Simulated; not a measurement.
# How TiC (Fm-3m) expands on warming, part 2 of 4

Wanted: α(T), C_P(T) and B(T) of TiC in the quasi-harmonic approximation.

What experiment has found for this phase:
- heat capacity C_P per formula unit 33.9 J/mol/K near room temperature (given in “High-Throughput Prediction of Finite-Temperature Properties using the Quasi-Harmonic Approximation”, 2016, arXiv:1603.06924)

DFT PBEsol, scalar-relativistic, plane waves, PAW.

So far. Step 2 (A first coarse run): The start is under -4.5 GPa at this level and looks like a metal on this mesh. Step 4 (Tight relaxation): The residual pressure is -0.0028 GPa, small enough for phonons.

The database entry behind the starting cell differs from later determinations by our own check (0.1 to 0.3 % short, probably kX units), so it need not match the best structure at ambient conditions.

## Step 5: Phonons on strained cells, cutoff 487.2 eV, k-mesh 16×16×16

Thermal expansion follows from how the free energy of the vibrations (and of the electrons in a metal) changes with strain, so the program makes strained cells, their phonons and a fit in one run.

input.yaml reads:

```yaml
crystal:
  lattice:
    - [0.0, 2.146623836, 2.146623836]
    - [2.146623836, 0.0, 2.146623836]
    - [2.146623836, 2.146623836, 0.0]
  atoms:
    - { symbol: Ti, position: [0.0, 0.0, 0.0] }
    - { symbol: C, position: [0.5, 0.5, 0.5] }
kpoints:
  mp_grid: { grid: [16, 16, 16] }
hamiltonian:
  xc: pbesol
scf:
  occupations: { method: methfessel_paxton, width: 0.2 }
  lower_state_search: "off"
output:
  eigenvalues: true
phonons:
  method: dfpt
  qmesh: [2, 2, 2]
  temperatures: { t_max: 1200.0, t_step: 50 }
  thermal_expansion: {}
```

Launch:

```sh
$ dft run input.yaml --threads 8 --pin off --max-ram 16384MiB --backend cpu --events-out ev --progress --plain --runs-dir out
```

Numbers of over 12 decimals in the logs are rounded to 6 here.

The program printed:

```text
[...]
Crystal: 2 atoms, lattice volume = 19.783 Å³
Basis set: ecut = 487.2 eV, 531 PW (Γ), exchange–correlation on 48×48×48 points (8 copies of the dense FFT grid, shifted against one another)
Bands: 12, of which v1, the nominal top of the filled ones, is band 8 counted from 1 (7 counted from 0)
Symmetry: 48 space group operations
[...]
k-points: 145 of 4096
[...]
SCF iter   1: F=—  HF=-2722.428045 eV  |F-HF|=—  |Δ(HF+E_count)|=         —  Δρ=1.04e-2  dr2=2.40e-2  ethr=1.77e-3  ⟨swp⟩=4.4  Hψ=8607  notcnv=0
[...]
SCF iter   7: F=-2722.422095 eV  HF=-2722.422095 eV  |F-HF|=0.00e0  |Δ(HF+E_count)|=  1.36e-12  S|Δr|=    0.00e0  Δρ=5.06e-8  dr2=1.89e-13  ethr=1.00e-12  ⟨swp⟩=4.9  Hψ=6175  notcnv=0
the search or the solves at the SCF's close seem to have found levels that the self-consistency loop had missed (the run counts 1). By its estimate they hold under 1e-12 electrons; where the run keeps them, the occupations were computed again with them
SCF 1 converged in 7 iterations: F = -2722.422095 eV  dr2 = 1.89e-13
[...]
relax step   1: F+E_penalty+E_count = -2722.42209465 eV  Δ(F+E_penalty+E_count) = +0.000e0 eV  max|allowed force component| = 2.860e-30 eV/Å  Δτ_max = 0.0000 Å  (7 SCF iters, accepted)
SCF converged after 7 iterations
[...]
Free energy (F): -2722.422095 eV
[...]
Internal energy: -2722.421683 eV  (E = F + TS)
E sigma→0 (E₀):  -2722.421992 eV
Entropy (-TS):   -0.000412 eV (-0.206 meV/atom)
Fermi energy:    15.031653 eV
[...]
--- Stress (GPa, compression-positive) ---
       -0.020248      -0.000000       0.000000
        0.000000      -0.020248      -0.000000
        0.000000       0.000000      -0.020248
  P = ⅓ Tr σ = -0.0202 GPa (-0.202 kbar)
--- Band table (eV; the first three rows and the last of 145) ---
  k-point 0: bands = [... 4 lower, 2.5440, 15.7187, 15.7187, 15.7187, 16.7749, 16.7749, 16.7749, 16.8370]
  k-point 1: bands = [... 4 lower, 2.6366, 15.2690, 15.5228, 15.5228, 16.0961, 16.0961, 17.0192, 17.8475]
  k-point 2: bands = [... 4 lower, 2.9083, 14.3763, 14.7468, 14.7468, 16.1657, 16.1657, 17.3614, 18.9486]
  k-point 144: bands = [... 4 lower, 5.5112, 11.8275, 11.8275, 12.2712, 17.9295, 17.9295, 18.7167, 20.4499]
── thermal expansion: 3 new cells, 3 in all ──
thermal expansion: relaxation of cell 2
thermal expansion: relaxation of cell 3
── thermal expansion: 2 new cells, 5 in all ──
thermal expansion: relaxation of cell 4
thermal expansion: electrons of cell 4
thermal expansion: phonons of cell 4
thermal expansion: relaxation of cell 5
thermal expansion: electrons of cell 1
thermal expansion: electrons of cell 2
thermal expansion: electrons of cell 3
thermal expansion: electrons of cell 5
thermal expansion: phonons of cell 5
── thermal expansion: 5 new cells, 10 in all ──
thermal expansion: relaxation of cell 6
thermal expansion: relaxation of cell 7
thermal expansion: relaxation of cell 8
thermal expansion: relaxation of cell 9
thermal expansion: relaxation of cell 10
thermal expansion: electrons of cell 6
thermal expansion: electrons of cell 7
thermal expansion: electrons of cell 8
thermal expansion: electrons of cell 9
thermal expansion: electrons of cell 10
thermal expansion: phonons of cell 6
thermal expansion: phonons of cell 7
--- Relaxed structure (1 steps of the walk, 1 accepted, 0 SCFs on fresh bases) ---
  F+E_penalty+E_count = -2722.42209465 eV   max|allowed force component| = 2.860e-30 eV/Å
  atoms:
    - { symbol: Ti, position: [0.0, 0.0, 0.0] }
    - { symbol: C, position: [0.5, 0.5, 0.5] }
--- Thermal expansion: 10 cells in 3 rounds, 0 GPa ---
  no lower state was looked for at cell 4: scf.lower_state_search: off
  without vibrations: a 3.03570, b 3.03570, c 3.03570 Å, V 19.7816 Å³, B 267.37 GPa
  at 0 K: a 3.04354, b 3.04354, c 3.04354 Å, V 19.9354 Å³, B 261.59 GPa
  zero-point expansion: a +0.258, b +0.258, c +0.258, V +0.777 %
      T/K        a/Å        b/Å        c/Å       V/Å³ | expansion of a, b, c, V (1e-6/K)   | that of V in the mean from 25 °C | C_P, C_V (J/mol K of the cell) | B_T, B_S (GPa)
     0.00    3.04354    3.04354    3.04354    19.9354 |    0.00    0.00    0.00    0.00 |    8.22 |     0.000     0.000 |   261.59   261.59
   150.00    3.04396    3.04396    3.04396    19.9436 |    2.83    2.83    2.83    8.49 |   13.77 |    15.991    15.957 |   260.64   261.19
   298.15    3.04604    3.04604    3.04604    19.9844 |    5.95    5.95    5.95   17.86 |       - |    34.636    34.342 |   257.15   259.35
   400.00    3.04806    3.04806    3.04806    20.0243 |    7.01    7.01    7.01   21.02 |   19.60 |    40.815    40.273 |   254.22   257.64
   550.00    3.05149    3.05149    3.05149    20.0918 |    7.88    7.88    7.88   23.63 |   21.35 |    45.577    44.649 |   249.61   254.79
   700.00    3.05523    3.05523    3.05523    20.1658 |    8.42    8.42    8.42   25.25 |   22.59 |    48.157    46.831 |   244.79   251.72
   850.00    3.05918    3.05918    3.05918    20.2442 |    8.82    8.82    8.82   26.47 |   23.56 |    49.834    48.093 |   239.81   248.49
  1000.00    3.06332    3.06332    3.06332    20.3264 |    9.18    9.18    9.18   27.54 |   24.39 |    51.099    48.920 |   234.69   245.14
  1150.00    3.06762    3.06762    3.06762    20.4121 |    9.52    9.52    9.52   28.55 |   25.13 |    52.168    49.524 |   229.43   241.68
  1200.00    3.06908    3.06908    3.06908    20.4414 |    9.63    9.63    9.63   28.89 |   25.36 |    52.502    49.695 |   227.65   240.51
  the static fit leaves 0.001 meV an atom of the energies and, of the stresses, 0.000 GPa of each cell's largest along a strain (root mean squares over the cells), whose Pulay part it has at -0.036 GPa
  vibrations' free energy: its fit passes through its cells
  the electrons' free energy at temperature is in it; its fit leaves 0.0002 meV an atom at the most
  free energies summed between the sampled wave vectors
  estimated error of the fitted expansion in any direction: up to 0.016e-6/K, at 1200 K, with few degrees of freedom (an estimate, not a bound: it was exceeded on models of known expansion)
  by sums over the sampled wave vectors an expansion of the volume parts by up to 1.01e-6/K
  by a static energy of one degree less an expansion of the volume parts by up to 0.02e-6/K
```

The job ended after 2.3 min (8 threads of Arm Neoverse V1, shared host; peak memory 1.2 GiB).

Numbers from this step:

| Property | Result |
| --- | --- |
| pressure | -0.02025 GPa |
| volume expansion coefficient at 298 K | 17.86 1e-6/K |
| C_P at 298 K | 17.32 J/mol-atom/K |
| entropy at 298 K | 12.24 J/mol-atom/K |
| isothermal bulk modulus at 298 K | 257.1 GPa |
| Grüneisen parameter at 298 K | 1.609 |
| volume at 298 K | 9.992 Å³/atom |
| principal linear expansion coefficients at 298 K | 5.952, 5.952, 5.952 1e-6/K |

Strained cells of the study; zero-point energy where phonons were solved; the pressures are stresses at a fixed cutoff and can carry an offset from the finite basis. Expansion cells, by row:

| cell | \|a\| (Å) | \|b\| (Å) | \|c\| (Å) | V (Å³/atom) | E - E_lowest (meV/atom) | pressure, compression positive (GPa) | gap (eV) | zero-point energy (meV/atom) |
| --- | --- | --- | --- | --- | --- | --- | --- | --- |
| 1 | 3.036 | 3.036 | 3.036 | 9.892 | 0.001 | -0.057 | - | - |
| 2 | 3.06 | 3.06 | 3.06 | 10.13 | 4.673 | -6.148 | - | - |
| 3 | 3.012 | 3.012 | 3.012 | 9.658 | 4.763 | 6.644 | - | - |
| 4 | 3.036 | 3.036 | 3.036 | 9.893 | 0 | -0.088 | - | 84.07 |
| 5 | 3.051 | 3.051 | 3.051 | 10.04 | 1.876 | -3.967 | - | 82.17 |
| 6 | 3.066 | 3.066 | 3.066 | 10.19 | 6.966 | -7.432 | - | 80.38 |
| 7 | 3.08 | 3.08 | 3.08 | 10.33 | 15.45 | -10.79 | - | 78.54 |
| 8 | 3.006 | 3.006 | 3.006 | 9.601 | 7.445 | 8.399 | - | - |
| 9 | 3.021 | 3.021 | 3.021 | 9.746 | 1.82 | 4.031 | - | - |
| 10 | 3.103 | 3.103 | 3.103 | 10.56 | 34.16 | -15.44 | - | - |

Quasi-harmonic; a, b, c are the run's own cell vectors. Expansion, by row:

| T (K) | a (Å) | b (Å) | c (Å) | alpha (deg) | beta (deg) | gamma (deg) | cell volume (Å³/cell) | alpha_a (1e-6/K) | alpha_b (1e-6/K) | alpha_c (1e-6/K) | alpha_V (1e-6/K) | C_P (J/mol-atom/K) | C_V (J/mol-atom/K) | S (J/mol-atom/K) | B_T (GPa) | B_S (GPa) | Grueneisen | extrapolation | fit error (1e-6/K) |
| --- | --- | --- | --- | --- | --- | --- | --- | --- | --- | --- | --- | --- | --- | --- | --- | --- | --- | --- | --- |
| 0 | 3.044 | 3.044 | 3.044 | 60 | 60 | 60 | 19.94 | 0 | 0 | 0 | 0 | 0 | 0 | 0 | 261.6 | 261.6 | - | 0 | 0 |
| 50 | 3.044 | 3.044 | 3.044 | 60 | 60 | 60 | 19.94 | 0.14 | 0.14 | 0.14 | 0.43 | 0.398 | 0.398 | 0.111 | 261.6 | 261.6 | 1.685 | 0 | 0 |
| 100 | 3.044 | 3.044 | 3.044 | 60 | 60 | 60 | 19.94 | 1.31 | 1.31 | 1.31 | 3.93 | 3.609 | 3.607 | 1.218 | 261.3 | 261.5 | 1.708 | 0 | 0 |
| 150 | 3.044 | 3.044 | 3.044 | 60 | 60 | 60 | 19.94 | 2.83 | 2.83 | 2.83 | 8.49 | 7.995 | 7.978 | 3.509 | 260.6 | 261.2 | 1.666 | 0 | 0 |
| 200 | 3.045 | 3.045 | 3.045 | 60 | 60 | 60 | 19.95 | 4.16 | 4.16 | 4.16 | 12.49 | 11.96 | 11.91 | 6.37 | 259.6 | 260.7 | 1.636 | 0 | 0 |
| 250 | 3.045 | 3.045 | 3.045 | 60 | 60 | 60 | 19.97 | 5.2 | 5.2 | 5.2 | 15.6 | 15.07 | 14.97 | 9.388 | 258.4 | 260.1 | 1.619 | 0 | 0 |
| 298.1 | 3.046 | 3.046 | 3.046 | 60 | 60 | 60 | 19.98 | 5.95 | 5.95 | 5.95 | 17.86 | 17.32 | 17.17 | 12.24 | 257.1 | 259.4 | 1.609 | 0 | 0 |
| 300 | 3.046 | 3.046 | 3.046 | 60 | 60 | 60 | 19.98 | 5.98 | 5.98 | 5.98 | 17.93 | 17.39 | 17.24 | 12.35 | 257.1 | 259.3 | 1.609 | 0 | 0 |
| 350 | 3.047 | 3.047 | 3.047 | 60 | 60 | 60 | 20 | 6.56 | 6.56 | 6.56 | 19.68 | 19.11 | 18.91 | 15.17 | 255.7 | 258.5 | 1.603 | 0 | 0 |
| 400 | 3.048 | 3.048 | 3.048 | 60 | 60 | 60 | 20.02 | 7.01 | 7.01 | 7.01 | 21.02 | 20.41 | 20.14 | 17.81 | 254.2 | 257.6 | 1.6 | 0 | 0 |
| 450 | 3.049 | 3.049 | 3.049 | 60 | 60 | 60 | 20.05 | 7.36 | 7.36 | 7.36 | 22.07 | 21.4 | 21.06 | 20.27 | 252.7 | 256.7 | 1.599 | 0 | 0.01 |
| 500 | 3.05 | 3.05 | 3.05 | 60 | 60 | 60 | 20.07 | 7.64 | 7.64 | 7.64 | 22.93 | 22.17 | 21.77 | 22.57 | 251.2 | 255.8 | 1.598 | 0 | 0.01 |
| 550 | 3.051 | 3.051 | 3.051 | 60 | 60 | 60 | 20.09 | 7.88 | 7.88 | 7.88 | 23.63 | 22.79 | 22.32 | 24.71 | 249.6 | 254.8 | 1.599 | 0 | 0.01 |
| 600 | 3.053 | 3.053 | 3.053 | 60 | 60 | 60 | 20.12 | 8.08 | 8.08 | 8.08 | 24.24 | 23.3 | 22.77 | 26.72 | 248 | 253.8 | 1.6 | 0 | 0.01 |
| 650 | 3.054 | 3.054 | 3.054 | 60 | 60 | 60 | 20.14 | 8.26 | 8.26 | 8.26 | 24.77 | 23.72 | 23.12 | 28.6 | 246.4 | 252.8 | 1.601 | 0 | 0.01 |
| 700 | 3.055 | 3.055 | 3.055 | 60 | 60 | 60 | 20.17 | 8.42 | 8.42 | 8.42 | 25.25 | 24.08 | 23.41 | 30.37 | 244.8 | 251.7 | 1.603 | 0 | 0.01 |
| 750 | 3.057 | 3.057 | 3.057 | 60 | 60 | 60 | 20.19 | 8.56 | 8.56 | 8.56 | 25.69 | 24.39 | 23.66 | 32.04 | 243.1 | 250.7 | 1.605 | 0 | 0.01 |
| 800 | 3.058 | 3.058 | 3.058 | 60 | 60 | 60 | 20.22 | 8.7 | 8.7 | 8.7 | 26.09 | 24.67 | 23.87 | 33.62 | 241.5 | 249.6 | 1.607 | 0 | 0.01 |
| 850 | 3.059 | 3.059 | 3.059 | 60 | 60 | 60 | 20.24 | 8.82 | 8.82 | 8.82 | 26.47 | 24.92 | 24.05 | 35.13 | 239.8 | 248.5 | 1.609 | 0 | 0.01 |
| 900 | 3.061 | 3.061 | 3.061 | 60 | 60 | 60 | 20.27 | 8.95 | 8.95 | 8.95 | 26.84 | 25.14 | 24.2 | 36.56 | 238.1 | 247.4 | 1.612 | 0 | 0.01 |
| 950 | 3.062 | 3.062 | 3.062 | 60 | 60 | 60 | 20.3 | 9.06 | 9.06 | 9.06 | 27.19 | 25.35 | 24.34 | 37.92 | 236.4 | 246.3 | 1.614 | 0 | 0.01 |
| 1000 | 3.063 | 3.063 | 3.063 | 60 | 60 | 60 | 20.33 | 9.18 | 9.18 | 9.18 | 27.54 | 25.55 | 24.46 | 39.23 | 234.7 | 245.1 | 1.617 | 0 | 0.01 |
| 1050 | 3.065 | 3.065 | 3.065 | 60 | 60 | 60 | 20.35 | 9.29 | 9.29 | 9.29 | 27.88 | 25.73 | 24.57 | 40.48 | 232.9 | 244 | 1.62 | 0 | 0.01 |
| 1100 | 3.066 | 3.066 | 3.066 | 60 | 60 | 60 | 20.38 | 9.41 | 9.41 | 9.41 | 28.22 | 25.91 | 24.67 | 41.68 | 231.2 | 242.8 | 1.623 | 0 | 0.01 |
| 1150 | 3.068 | 3.068 | 3.068 | 60 | 60 | 60 | 20.41 | 9.52 | 9.52 | 9.52 | 28.55 | 26.08 | 24.76 | 42.84 | 229.4 | 241.7 | 1.626 | 0 | 0.01 |
| 1200 | 3.069 | 3.069 | 3.069 | 60 | 60 | 60 | 20.44 | 9.63 | 9.63 | 9.63 | 28.89 | 26.25 | 24.85 | 43.95 | 227.7 | 240.5 | 1.629 | 0 | 0.02 |

Table of expansion coefficient by temperature; values in 1e-6/K:

```
temperature (K)  volume  principal 1
              0       0            0
            150    8.49         2.83
            298    17.9         5.95
            350    19.7         6.56
            500    22.9         7.64
            650    24.8         8.26
            800    26.1          8.7
            900    26.8         8.95
           1050    27.9         9.29
           1200    28.9         9.63
```

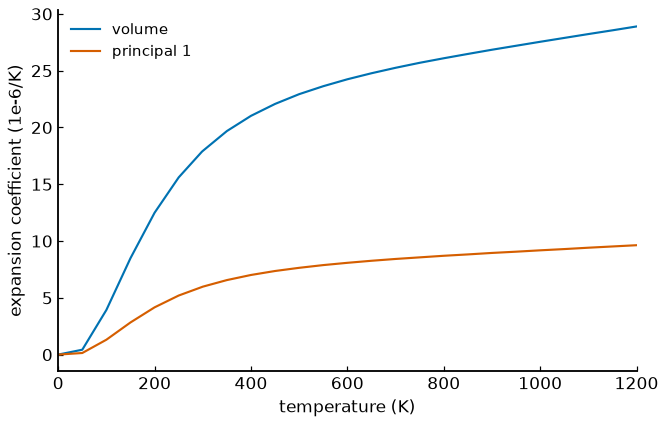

Expansion coefficient, plotted against temperature.

At 298 K the volume expansion is 17.9 × 10⁻⁶/K and B_T is 257 GPa. The q-mesh is coarse, so this is a first estimate. The program raised the cutoff to 487.2 eV by itself: with no cutoff typed, the study takes about 1.16 times the default for its relaxations and scales it with the volume for the phonons.

(Continued in part 3 of 4.)

[Logs are printed without paths, hosts, clocks, repeated set-up lines and the standing remarks that a program may print on its own settings, such as how far it seeks lower states.]

[Hosts, paths, dates, database ids (printed as entryN), source tags and the programs' standing remarks are cut or masked in the printed files.]

[A step with changed settings may run another functional than the one named; its input shows which.]
